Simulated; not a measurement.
The system is GdP, space group Fm-3m.

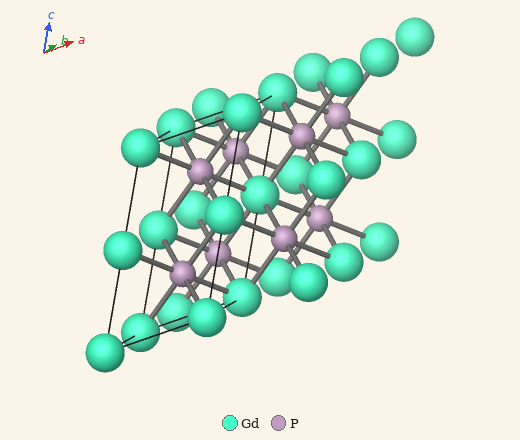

The structure (gadolinium teal, phosphorus pink). Bonds to atoms that aren't drawn are left out. 2×2×1 cells are drawn. Some periodic images of atoms are drawn too.

Symmetry: Fm-3m, No. 225, cubic system. The conventional cell has a = 5.740 Å, b = 5.740 Å, c = 5.740 Å, α = 90.00°, β = 90.00°, γ = 90.00°. Nearest to Gd lie 6 P at 2.87 Å. Nearest to P lie 6 Gd at 2.87 Å. Farther neighbours are not listed.

```cif
data_structure
_symmetry_space_group_name_H-M 'P 1'
_symmetry_Int_Tables_number 1
_cell_length_a 4.0587
_cell_length_b 4.0587
_cell_length_c 8.1174
_cell_angle_alpha 60.000
_cell_angle_beta 60.000
_cell_angle_gamma 60.000
_cell_volume 94.55
loop_
_atom_site_label
_atom_site_type_symbol
_atom_site_fract_x
_atom_site_fract_y
_atom_site_fract_z
_atom_site_occupancy
Gd1 Gd 0.00000 0.00000 0.00000 1
Gd2 Gd 0.00000 0.00000 0.50000 1
P3 P 0.50000 0.50000 0.25000 1
P4 P 0.50000 0.50000 0.75000 1
```

Computed with an electronic-structure code: PBEsol with U = 6 eV on Gd f; plane-wave spin-polarised DFT, collinear, default PAW files, self-consistent single point. Run with cutoff 420 eV, 12×12×6 k-mesh, Fermi-Dirac occupations, smearing width 0.1 eV, search for lower states off, initial order antiferro q=(0,0,1/2) +-, supercell matrix ([1, 0, 0], [0, 1, 0], [0, 0, 2]), start orbitals atoms, PAW set soft 2, starting moments 7 -7 0 0 μB. Functional: PBEsol with U = 6 eV on Gd f. The cell is a computed entry of a database, at its computed volume; whether it is the phase that this substance takes at low temperature was not checked, so the results belong to this structure alone. The program's own search for lower states was off in the run that this rests on. The 4f shell is half filled, so it carries no orbital moment to first order.

Q: What does the calculation give for the site moment?

By Hund's rule a half-filled 4f shell holds seven parallel spins, so Gd carries about 7 μB. Opposed moments of equal size cancel, so the cell has no net moment. Symmetry leaves 2 kinds of site among the 4 atoms, and equivalent atoms carry values of equal size. Of the site moment by atom, the largest in size is 7.03 μB, on Gd1.

Site moment by atom:

```
atom  site moment (μB)
 Gd1              7.03
 Gd2             -7.03
  P3              0.00
  P4              0.00
```

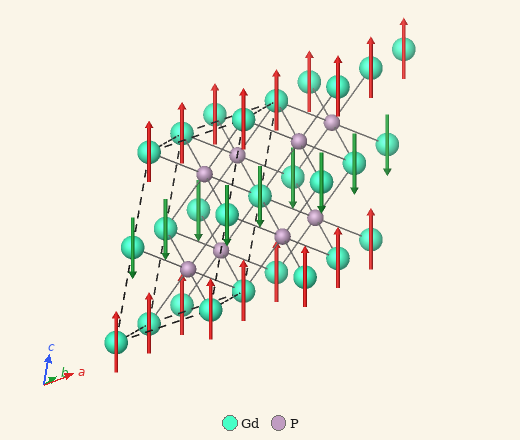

Site moment as arrows, the longest 7.03 μB. Up and down stand for the sign. Arrows give size and sign along the axis of quantisation, drawn up and down the page. The two directions have two colours.

Cost of the run (SCF, PBEsol+U, spin-polarised, GdP, 4 atoms, k-mesh 12×12×6, cutoff 420 eV): 8.6 s of wall time on 4 threads of Arm Neoverse V1, shared host.

[Logs and program files are shortened in this print: banners, set-up blocks, solver, clock and traceback lines can be left out without a mark of their own.]

[Logs are printed without paths, hosts, clocks, repeated set-up lines and the standing remarks that a program may print on its own settings, such as how far it seeks lower states.]

[Hosts, paths, dates, database ids (printed as entryN), source tags and the programs' standing remarks are cut or masked in the printed files.]

[Where a cell is said to come from a database of computed structures, the database is the Materials Project.]
